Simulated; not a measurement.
# SiHO (quartet): one geometry, many settings at angle O2–Si1–H3 = 180.0°

What do other methods and options give for SiHO (quartet) at this geometry, and how long do they take?

Computed with an electronic-structure code, Gaussian basis. Level: the settings change from run to run.

25 further runs of the same task are left out: 10 for a known fault of the program, 1 for a mislabelled method, 10 that didn't finish, 4 set aside as unsound or not needed.

### 1 What is computed

The geometry derives from a PBE0/def2-TZVP stationary point (not a proven minimum). One angle is set to the value named; bond lengths are kept.

3 atoms, charge 0, spin multiplicity 4.

Atoms are counted from 1 here; the program's logs count them from 0.

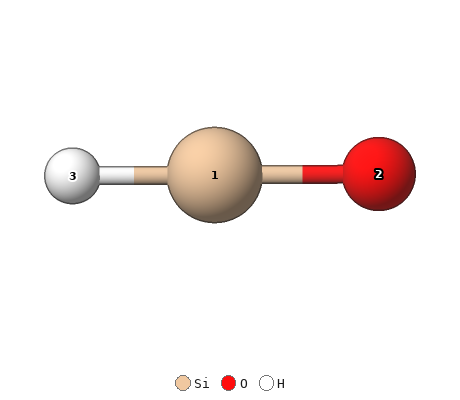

The geometry (silicon light orange, oxygen red, hydrogen white); atoms are numbered from 1 in the order of the file.

### 2 CCSD on ROHF/cc-pVDZ

File in.yaml:

```yaml
crystal:
  periodic: [false, false, false]
  atoms:
    - {symbol: Si, position_ang: [0.000000, 0.000000, 0.077398]}
    - {symbol: O, position_ang: [0.000000, 0.000000, -1.650973]}
    - {symbol: H, position_ang: [0.000000, 0.000000, 1.573575]}
basis:
  gaussian: {orbitals: cc-pVDZ}
magnetization: {spin_polarized: false, initial_magnetization: 3}
correlation: {method: ccsd, electrons: valence, diis_vectors: 2}
scf: {lower_state_search: off}
output: {forces: true}
```

Run with:

```console
dft run in.yaml --threads 1 --pin off --events-out ev --progress --plain --max-ram 2393MiB
```

The log of the run:

```text
Functional definition: HF
  name "HF"
  cite "Fock, Z. Phys. 61, 126 (1930) doi:10.1007/BF01340294"
  parent pbe
  exchange = exact_x
  correlation = 0
these checks for a lower state are left out or cut short: starts, cluster_reference, orbital_swaps, neighbouring_geometries, increment
356 factors; integrals over basis functions are off by at most 1.4e-3 eV
mean field evaluation 1: about -9909.1568 eV, gradient 1.2e1 eV
mean field evaluation 2: about -9909.1903 eV, gradient 1.2e1 eV
mean field evaluation 4: about -9909.8672 eV, gradient 2.6e0 eV
mean field evaluation 8: about -9909.8962 eV, gradient 1.2e-1 eV
mean field evaluation 16: about -9909.9544 eV, gradient 4.9e-1 eV
mean field evaluation 32: about -9910.2456 eV, gradient 2.6e-3 eV
mean field -9910.24559451 eV, -364.1948081924 hartree, gradient 2.2e-6 eV, S^2 3.750000; 2 other end points of the search recorded, 0 dependent functions left out
6 core orbitals not correlated: weight in the atoms' cores, before any rotation towards them, 1.000 or more for the frozen orbitals, at most 0.000 for the correlated occupied ones
reference -9910.24559451 eV, -364.1948081924 hartree; 7, 4 occupied and 24, 27 virtual orbitals, 356 factors
second order -5.66879440 eV of doubles, -0.16404505 eV of singles
cycle   1  -6.25515244 eV  change   -4.2e-1 eV  update   8.3e-2
cycle   2  -6.47677552 eV  change   -2.2e-1 eV  update   3.2e-2
cycle   3  -6.57306720 eV  change   -9.6e-2 eV  update   2.3e-2
cycle   4  -6.57858397 eV  change   -5.5e-3 eV  update   8.7e-3
cycle   5  -6.57806716 eV  change    5.2e-4 eV  update   5.6e-3
cycle   6  -6.57824492 eV  change   -1.8e-4 eV  update   4.1e-3
cycle   7  -6.57975746 eV  change   -1.5e-3 eV  update   3.2e-3
cycle   8  -6.58184776 eV  change   -2.1e-3 eV  update   2.1e-3
cycle   9  -6.58250607 eV  change   -6.6e-4 eV  update   1.3e-3
cycle  10  -6.58323865 eV  change   -7.3e-4 eV  update   7.7e-4
cycle  11  -6.58276638 eV  change    4.7e-4 eV  update   3.8e-4
cycle  12  -6.58284292 eV  change   -7.7e-5 eV  update   2.8e-4
cycle  13  -6.58274341 eV  change    1.0e-4 eV  update   1.9e-4
cycle  14  -6.58266041 eV  change    8.3e-5 eV  update   1.5e-4
cycle  15  -6.58248351 eV  change    1.8e-4 eV  update   9.9e-5
cycle  16  -6.58249206 eV  change   -8.6e-6 eV  update   5.4e-5
cycle  17  -6.58243258 eV  change    5.9e-5 eV  update   3.4e-5
cycle  18  -6.58240876 eV  change    2.4e-5 eV  update   2.0e-5
cycle  19  -6.58239319 eV  change    1.6e-5 eV  update   1.3e-5
cycle  20  -6.58239958 eV  change   -6.4e-6 eV  update   7.8e-6
cycle  21  -6.58239582 eV  change    3.8e-6 eV  update   5.2e-6
cycle  22  -6.58239853 eV  change   -2.7e-6 eV  update   3.4e-6
cycle  23  -6.58240147 eV  change   -2.9e-6 eV  update   2.7e-6
cycle  24  -6.58240400 eV  change   -2.5e-6 eV  update   2.0e-6
cycle  25  -6.58240505 eV  change   -1.1e-6 eV  update   1.6e-6
cycle  26  -6.58240672 eV  change   -1.7e-6 eV  update   1.2e-6
cycle  27  -6.58240673 eV  change   -4.5e-9 eV  update   7.5e-7
cycle  28  -6.58240686 eV  change   -1.3e-7 eV  update   4.5e-7
cycle  29  -6.58240663 eV  change    2.3e-7 eV  update   1.7e-7
the calculation of the forces begins
Total energy: -9916.82800114 eV, -364.4367071744 hartree
Atom 0 at     0.000000     0.000000     0.077398 Å, force    -0.000000    -0.000000     0.319897 eV/Å
Atom 1 at     0.000000     0.000000    -1.650973 Å, force    -0.000000     0.000000    -2.002823 eV/Å
Atom 2 at     0.000000     0.000000     1.573575 Å, force    -0.000000     0.000000     1.682925 eV/Å
Dipole moment:     0.000000     0.000000     0.168784 e Å
Checks for a lower state left out: starts, cluster_reference, orbital_swaps, neighbouring_geometries, increment
```

Wall time 1.6 s (1 thread of Arm Neoverse V2, shared host).

From the report: correlation -6.5824 eV; T1 0.030; largest double amplitude 0.07.

### 3 MP2 on ROHF/cc-pVDZ

in.yaml: that of step 2 with these lines changed.

```diff
@@ -9,4 +9,2 @@
 magnetization: {spin_polarized: false, initial_magnetization: 3}
-correlation: {method: ccsd, electrons: valence, diis_vectors: 2}
-scf: {lower_state_search: off}
-output: {forces: true}
+correlation: {method: mp2, electrons: all}
```

The command is unchanged.

The log of the run:

```text
Functional definition: HF
  name "HF"
  cite "Fock, Z. Phys. 61, 126 (1930) doi:10.1007/BF01340294"
  parent pbe
  exchange = exact_x
  correlation = 0
356 factors; integrals over basis functions are off by at most 1.4e-3 eV
mean field evaluation 1: about -9909.1568 eV, gradient 1.2e1 eV
mean field evaluation 2: about -9909.1903 eV, gradient 1.2e1 eV
mean field evaluation 4: about -9909.8672 eV, gradient 2.6e0 eV
mean field evaluation 8: about -9909.8962 eV, gradient 1.2e-1 eV
mean field evaluation 16: about -9909.9544 eV, gradient 4.9e-1 eV
mean field evaluation 32: about -9910.2456 eV, gradient 2.6e-3 eV
mean field evaluation 64: about -9906.9515 eV, gradient 1.3e1 eV
mean field evaluation 96: about -9907.8227 eV, gradient 4.5e0 eV
mean field evaluation 128: about -9909.8896 eV, gradient 3.3e-1 eV
mean field evaluation 160: about -9909.9259 eV, gradient 2.0e0 eV
mean field evaluation 192: about -9907.8267 eV, gradient 3.4e0 eV
mean field evaluation 224: about -9910.1448 eV, gradient 9.9e-1 eV
mean field evaluation 256: about -9910.2456 eV, gradient 8.8e-5 eV
mean field -9910.24559451 eV, -364.1948081924 hartree, gradient 1.6e-6 eV, S^2 3.750000; 17 other end points of the search recorded, 0 dependent functions left out
mean field evaluation 288: about -9910.5178 eV, gradient 4.1e-4 eV
mean field evaluation 320: about -9910.4813 eV, gradient 1.5e0 eV
mean field evaluation 352: about -9910.1677 eV, gradient 1.4e-2 eV
mean field evaluation 384: about -9910.1673 eV, gradient 6.3e-2 eV
reference -9910.24559451 eV, -364.1948081924 hartree; 13, 10 occupied and 24, 27 virtual orbitals, 356 factors
second order -5.89704926 eV of doubles, -0.16514155 eV of singles
Total energy: -9916.30778532 eV, -364.4175895956 hartree
```

Run time: 1.5 s. Hardware: 1 thread of Arm Neoverse V2, shared host.

### 4 BCCD(T) on UHF/6-31++G**

File in.yaml:

```yaml
crystal:
  periodic: [false, false, false]
  atoms:
    - {symbol: Si, position_ang: [0.000000, 0.000000, 0.077398]}
    - {symbol: O, position_ang: [0.000000, 0.000000, -1.650973]}
    - {symbol: H, position_ang: [0.000000, 0.000000, 1.573575]}
basis:
  gaussian: {orbitals: "6-31++G**"}
magnetization: {spin_polarized: true, initial_magnetization: 3}
correlation: {method: bccd_t, electrons: outside_noble_gas}
scf: {lower_state_search: full}
```

Same command.

The log of the run:

```text
Functional definition: HF
  name "HF"
  cite "Fock, Z. Phys. 61, 126 (1930) doi:10.1007/BF01340294"
  parent pbe
  exchange = exact_x
  correlation = 0
411 factors; integrals over basis functions are off by at most 1.5e-3 eV
mean field evaluation 1: about -9908.8334 eV, gradient 1.1e1 eV
mean field evaluation 2: about -9908.8662 eV, gradient 1.1e1 eV
mean field evaluation 4: about -9909.7949 eV, gradient 2.2e0 eV
mean field evaluation 8: about -9909.8442 eV, gradient 3.0e-1 eV
mean field evaluation 16: about -9909.8464 eV, gradient 2.2e-6 eV
mean field evaluation 32: about -9910.0625 eV, gradient 2.2e0 eV
mean field evaluation 64: about -9909.8464 eV, gradient 1.1e-6 eV
mean field evaluation 96: about -9909.4059 eV, gradient 4.7e-2 eV
mean field evaluation 128: about -9909.8458 eV, gradient 1.7e-1 eV
mean field evaluation 160: about -9909.4131 eV, gradient 6.0e-1 eV
mean field evaluation 192: about -9909.4711 eV, gradient 4.6e0 eV
mean field evaluation 224: about -9909.9545 eV, gradient 4.4e0 eV
mean field evaluation 256: about -9871.1947 eV, gradient 7.3e1 eV
mean field evaluation 288: about -9905.2504 eV, gradient 2.8e0 eV
mean field evaluation 320: about -9909.3329 eV, gradient 3.7e0 eV
mean field evaluation 352: about -9904.7365 eV, gradient 1.3e0 eV
mean field evaluation 384: about -9909.8458 eV, gradient 1.7e-1 eV
mean field evaluation 416: about -9910.1644 eV, gradient 1.3e-3 eV
mean field evaluation 448: about -9909.4006 eV, gradient 9.4e-4 eV
mean field evaluation 480: about -9909.6996 eV, gradient 6.8e0 eV
mean field evaluation 512: about -9904.9339 eV, gradient 5.4e-3 eV
mean field evaluation 544: about -9910.1643 eV, gradient 2.6e-2 eV
mean field evaluation 576: about -9909.8464 eV, gradient 9.0e-4 eV
mean field evaluation 608: about -9907.9066 eV, gradient 6.9e-4 eV
mean field evaluation 640: about -9906.3947 eV, gradient 3.6e0 eV
mean field evaluation 672: about -9901.3126 eV, gradient 2.1e1 eV
mean field evaluation 704: about -9907.1959 eV, gradient 2.4e1 eV
mean field evaluation 736: about -9909.4006 eV, gradient 2.9e-3 eV
mean field evaluation 768: about -9904.7879 eV, gradient 2.1e1 eV
mean field evaluation 800: about -9909.8461 eV, gradient 1.0e-1 eV
mean field evaluation 832: about -9910.1644 eV, gradient 4.4e-3 eV
mean field evaluation 864: about -9907.9066 eV, gradient 2.1e-3 eV
mean field evaluation 896: about -9904.8194 eV, gradient 6.8e-1 eV
mean field evaluation 928: about -9907.9009 eV, gradient 5.1e-1 eV
mean field -9910.16437910 eV, -364.1918235814 hartree, gradient 2.4e-6 eV, S^2 3.771094; 26 other end points of the search recorded, 0 dependent functions left out
determinant -9910.16437910 eV, -364.1918235814 hartree, with singles and doubles -9916.30473546 eV, -364.4174775156 hartree
determinant -9909.84636667 eV, -364.1801368398 hartree, with singles and doubles -9915.97998740 eV, -364.4055432443 hartree
determinant -9909.40061586 eV, -364.1637557999 hartree, with singles and doubles -9915.50226211 eV, -364.3879871636 hartree
determinant -9907.90663386 eV, -364.1088529740 hartree, with singles and doubles -9914.26662404 eV, -364.3425783023 hartree
determinant -9906.92184196 eV, -364.0726625393 hartree, with singles and doubles -9913.18813849 eV, -364.3029446893 hartree
determinant -9910.16437910 eV, -364.1918235814 hartree, with singles and doubles -9916.32325536 eV, -364.4181581092 hartree
determinant -9909.84636667 eV, -364.1801368398 hartree, with singles and doubles -9915.98267645 eV, -364.4056420650 hartree
6 core orbitals not correlated: weight in the atoms' cores, before any rotation towards them, 1.000 or more for the frozen orbitals, at most 0.000 for the correlated occupied ones
reference -9910.16437910 eV, -364.1918235814 hartree; 7, 4 occupied and 35, 38 virtual orbitals, 411 factors
second order -5.44040855 eV of doubles, -0.00000000 eV of singles
cycle   1  -6.13448245 eV  change    2.4e-2 eV  update   1.4e-2
cycle   2  -6.13182687 eV  change    2.7e-3 eV  update   3.9e-3
cycle   3  -6.13305077 eV  change   -1.2e-3 eV  update   1.4e-3
cycle   4  -6.13215252 eV  change    9.0e-4 eV  update   4.3e-4
cycle   5  -6.13228691 eV  change   -1.3e-4 eV  update   2.4e-4
cycle   6  -6.13237866 eV  change   -9.2e-5 eV  update   8.7e-5
cycle   7  -6.13238043 eV  change   -1.8e-6 eV  update   4.5e-5
cycle   8  -6.13238626 eV  change   -5.8e-6 eV  update   2.5e-5
cycle   9  -6.13239446 eV  change   -8.2e-6 eV  update   1.5e-5
cycle  10  -6.13239940 eV  change   -4.9e-6 eV  update   1.0e-5
cycle  11  -6.13240617 eV  change   -6.8e-6 eV  update   7.2e-6
cycle  12  -6.13241022 eV  change   -4.0e-6 eV  update   4.1e-6
perturbative correction -0.20118840 eV, -0.0073935374 hartree
Total energy: -9916.49797773 eV, -364.4245790377 hartree
```

Run time: 7.5 s. Hardware: 1 thread of Arm Neoverse V2, shared host.

From the report: ⟨S²⟩ of the determinant 3.771 (pure quartet: 3.75); correlation -6.3336 eV; largest double amplitude 0.06.

### 5 CASSCF(7,5)/cc-pVDZ

File in.yaml:

```yaml
crystal:
  periodic: [false, false, false]
  atoms:
    - {symbol: Si, position_ang: [0.000000, 0.000000, 0.077398]}
    - {symbol: O, position_ang: [0.000000, 0.000000, -1.650973]}
    - {symbol: H, position_ang: [0.000000, 0.000000, 1.573575]}
basis:
  gaussian: {orbitals: cc-pVDZ}
magnetization: {spin_polarized: false, initial_magnetization: 3}
correlation: {active_space: {window: {electrons: 7, orbitals: 5}, states: [{multiplicity: 4, weights: [1, 1]}], root: 1}}
accuracy: high
output: {forces: true}
```

The command is unchanged.

The log of the run:

```text
Functional definition: HF
  name "HF"
  cite "Fock, Z. Phys. 61, 126 (1930) doi:10.1007/BF01340294"
  parent pbe
  exchange = exact_x
  correlation = 0
696 factors; integrals over basis functions are off by at most 3.5e-9 eV
mean field evaluation 1: about -9909.1613 eV, gradient 1.2e1 eV
mean field evaluation 2: about -9909.1909 eV, gradient 1.2e1 eV
mean field evaluation 4: about -9909.8713 eV, gradient 2.6e0 eV
mean field evaluation 8: about -9909.8963 eV, gradient 1.3e-1 eV
mean field evaluation 16: about -9909.8966 eV, gradient 9.9e-8 eV
mean field evaluation 32: about -9910.2447 eV, gradient 3.5e-1 eV
mean field evaluation 64: about -9909.8966 eV, gradient 2.8e-8 eV
mean field evaluation 96: about -9906.7967 eV, gradient 2.0e-5 eV
mean field evaluation 128: about -9908.1827 eV, gradient 1.4e0 eV
mean field evaluation 160: about -9910.2386 eV, gradient 2.5e-1 eV
mean field evaluation 192: about -9910.2449 eV, gradient 3.1e-1 eV
mean field evaluation 224: about -9910.2356 eV, gradient 7.8e-1 eV
mean field evaluation 256: about -9910.2287 eV, gradient 5.5e-1 eV
mean field evaluation 288: about -9909.8966 eV, gradient 9.9e-8 eV
mean field -9910.24566411 eV, -364.1948107504 hartree, gradient 1.5e-8 eV, S^2 3.750000; 17 other end points of the search recorded, 0 dependent functions left out
reference -9910.24566411 eV, -364.1948107504 hartree; 13, 10 occupied and 24, 27 virtual orbitals, 696 factors
state -9910.21497503 eV, -364.1936829473 hartree
state -9909.89656064 eV, -364.1819814346 hartree
the calculation of the forces begins
Total energy: -9909.89656064 eV, -364.1819814346 hartree
Atom 0 at     0.000000     0.000000     0.077398 Å, force    -0.000000     0.000000     0.381509 eV/Å
Atom 1 at     0.000000     0.000000    -1.650973 Å, force     0.000000    -0.000000    -1.748334 eV/Å
Atom 2 at     0.000000     0.000000     1.573575 Å, force     0.000000    -0.000000     1.366825 eV/Å
Dipole moment:     0.000000    -0.000000     0.268965 e Å
```

Run time: 3.1 s. Hardware: 1 thread of Arm Neoverse V2, shared host.

From the report: 10 determinants; active occupations (of the averaged states) 2.00, 1.50, 1.50, 1.00, 1.00.

### 6 MRCISD+Q(3,5)/cc-pVDZ

in.yaml: that of step 5 with these lines changed.

```diff
@@ -9,4 +9,2 @@
 magnetization: {spin_polarized: false, initial_magnetization: 3}
-correlation: {active_space: {window: {electrons: 7, orbitals: 5}, states: [{multiplicity: 4, weights: [1, 1]}], root: 1}}
-accuracy: high
-output: {forces: true}
+correlation: {method: fic_mrcisd_q, electrons: outside_noble_gas, active_space: {window: {electrons: 3, orbitals: 5}}}
```

The command is unchanged.

The log of the run:

```text
Functional definition: HF
  name "HF"
  cite "Fock, Z. Phys. 61, 126 (1930) doi:10.1007/BF01340294"
  parent pbe
  exchange = exact_x
  correlation = 0
356 factors; integrals over basis functions are off by at most 1.4e-3 eV
mean field evaluation 1: about -9909.1568 eV, gradient 1.2e1 eV
mean field evaluation 2: about -9909.1903 eV, gradient 1.2e1 eV
mean field evaluation 4: about -9909.8672 eV, gradient 2.6e0 eV
mean field evaluation 8: about -9909.8962 eV, gradient 1.2e-1 eV
mean field evaluation 16: about -9909.9544 eV, gradient 4.9e-1 eV
mean field evaluation 32: about -9910.2456 eV, gradient 2.6e-3 eV
mean field evaluation 64: about -9906.9515 eV, gradient 1.3e1 eV
mean field evaluation 96: about -9907.8227 eV, gradient 4.5e0 eV
mean field evaluation 128: about -9909.8896 eV, gradient 3.3e-1 eV
mean field evaluation 160: about -9909.9259 eV, gradient 2.0e0 eV
mean field evaluation 192: about -9907.8267 eV, gradient 3.4e0 eV
mean field evaluation 224: about -9910.1448 eV, gradient 9.9e-1 eV
mean field evaluation 256: about -9910.2456 eV, gradient 8.8e-5 eV
mean field -9910.24559451 eV, -364.1948081924 hartree, gradient 1.6e-6 eV, S^2 3.750000; 17 other end points of the search recorded, 0 dependent functions left out
reference -9910.24559451 eV, -364.1948081924 hartree; 13, 10 occupied and 24, 27 virtual orbitals, 356 factors
state -9910.29547913 eV, -364.1966414184 hartree
contracted CI cycle   1: correlation 0.00000000 eV, 0.0000000000 hartree, residual 2.47e1 eV
contracted CI cycle   2: correlation -5.74714019 eV, -0.2112035064 hartree, residual 4.62e0 eV
contracted CI cycle   3: correlation -6.05601145 eV, -0.2225543158 hartree, residual 1.51e0 eV
contracted CI cycle   4: correlation -6.09258323 eV, -0.2238983040 hartree, residual 4.92e-1 eV
contracted CI cycle   5: correlation -6.09708830 eV, -0.2240638623 hartree, residual 1.78e-1 eV
contracted CI cycle   6: correlation -6.09768357 eV, -0.2240857381 hartree, residual 6.69e-2 eV
contracted CI cycle   7: correlation -6.09780103 eV, -0.2240900547 hartree, residual 3.68e-2 eV
contracted CI cycle   8: correlation -6.09783152 eV, -0.2240911751 hartree, residual 1.90e-2 eV
contracted CI cycle   9: correlation -6.09783801 eV, -0.2240914137 hartree, residual 8.08e-3 eV
contracted CI cycle  10: correlation -6.09783897 eV, -0.2240914488 hartree, residual 2.90e-3 eV
contracted CI cycle  11: correlation -6.09783909 eV, -0.2240914534 hartree, residual 9.38e-4 eV
state -9910.29547913 eV, -364.1966414184 hartree; corrected -9916.95668390 eV, -364.4414361787 hartree
Total energy: -9916.95668390 eV, -364.4414361787 hartree
```

Wall time 3.5 s (1 thread of Arm Neoverse V2, shared host).

From the report: 6 determinants; active occupations 1.00, 1.00, 1.00, 0.00, 0.00.

### 7 CCSD on UHF/cc-pVDZ

File in.yaml:

```yaml
crystal:
  periodic: [false, false, false]
  atoms:
    - {symbol: Si, position_ang: [0.000000, 0.000000, 0.077398]}
    - {symbol: O, position_ang: [0.000000, 0.000000, -1.650973]}
    - {symbol: H, position_ang: [0.000000, 0.000000, 1.573575]}
basis:
  gaussian: {orbitals: cc-pVDZ, fitting: {mean_field: def2-universal-jkfit}}
magnetization: {spin_polarized: true, initial_magnetization: 3}
correlation: {method: ccsd, electrons: valence}
```

Launched as before.

The log of the run:

```text
Functional definition: HF
  name "HF"
  cite "Fock, Z. Phys. 61, 126 (1930) doi:10.1007/BF01340294"
  parent pbe
  exchange = exact_x
  correlation = 0
223 factors; integrals over basis functions are off by at most 3.3e-1 eV
mean field evaluation 1: about -9909.3167 eV, gradient 1.0e1 eV
mean field evaluation 2: about -9910.0131 eV, gradient 3.6e0 eV
mean field evaluation 4: about -9910.1594 eV, gradient 5.7e-1 eV
mean field evaluation 8: about -9910.2245 eV, gradient 5.4e-1 eV
mean field evaluation 16: about -9910.0133 eV, gradient 3.6e0 eV
mean field evaluation 32: about -9909.3167 eV, gradient 1.0e1 eV
mean field evaluation 64: about -9903.7707 eV, gradient 1.8e1 eV
mean field evaluation 96: about -9910.5170 eV, gradient 6.3e-2 eV
mean field evaluation 128: about -9910.0733 eV, gradient 4.3e0 eV
mean field evaluation 160: about -9902.1079 eV, gradient 5.9e0 eV
mean field evaluation 192: about -9908.8644 eV, gradient 5.9e0 eV
mean field evaluation 224: about -9910.5130 eV, gradient 3.6e-1 eV
mean field evaluation 256: about -9909.8098 eV, gradient 4.3e-3 eV
mean field evaluation 288: about -9908.2447 eV, gradient 1.3e-2 eV
mean field evaluation 320: about -9909.2837 eV, gradient 5.8e0 eV
mean field evaluation 352: about -9909.0241 eV, gradient 1.3e1 eV
mean field evaluation 384: about -9909.4782 eV, gradient 3.4e0 eV
mean field evaluation 416: about -9904.4595 eV, gradient 1.1e-3 eV
mean field evaluation 448: about -9904.3894 eV, gradient 7.4e0 eV
mean field evaluation 480: about -9910.1669 eV, gradient 9.5e-3 eV
mean field evaluation 512: about -9908.1272 eV, gradient 1.6e0 eV
mean field evaluation 544: about -9905.1469 eV, gradient 4.7e-1 eV
mean field -9910.51736476 eV, -364.2047955651 hartree, gradient 1.8e-6 eV, S^2 3.772399; 19 other end points of the search recorded, 0 dependent functions left out
determinant -9910.51736476 eV, -364.2047955651 hartree, with singles and doubles -9916.82487454 eV, -364.4365922739 hartree
determinant -9910.16694705 eV, -364.1919179517 hartree, with singles and doubles -9916.45814204 eV, -364.4231151034 hartree
determinant -9909.80976847 eV, -364.1787918811 hartree, with singles and doubles -9916.13909660 eV, -364.4113903997 hartree
determinant -9908.24472943 eV, -364.1212777570 hartree, with singles and doubles -9914.75972804 eV, -364.3606995401 hartree
determinant -9907.31062980 eV, -364.0869502289 hartree, with singles and doubles -9913.79510788 eV, -364.3252504030 hartree
determinant -9910.51736476 eV, -364.2047955651 hartree, with singles and doubles -9916.83314002 eV, -364.4368960248 hartree
determinant -9910.16694705 eV, -364.1919179517 hartree, with singles and doubles -9916.46091229 eV, -364.4232169081 hartree
6 core orbitals not correlated: weight in the atoms' cores, before any rotation towards them, 1.000 or more for the frozen orbitals, at most 0.000 for the correlated occupied ones
reference -9910.51736476 eV, -364.2047955651 hartree; 7, 4 occupied and 24, 27 virtual orbitals, 223 factors
second order -5.53944513 eV of doubles, -0.00000000 eV of singles
cycle   1  -6.31577557 eV  change   -3.2e-7 eV  update   2.9e-6
Total energy: -9916.83314033 eV, -364.4368960364 hartree
```

Run time: 2.6 s. Hardware: 1 thread of Arm Neoverse V2, shared host.

From the report: ⟨S²⟩ of the determinant 3.772 (pure quartet: 3.75); correlation -6.3158 eV; T1 0.024; largest double amplitude 0.06.

(Part 1 of 2 ends here.)
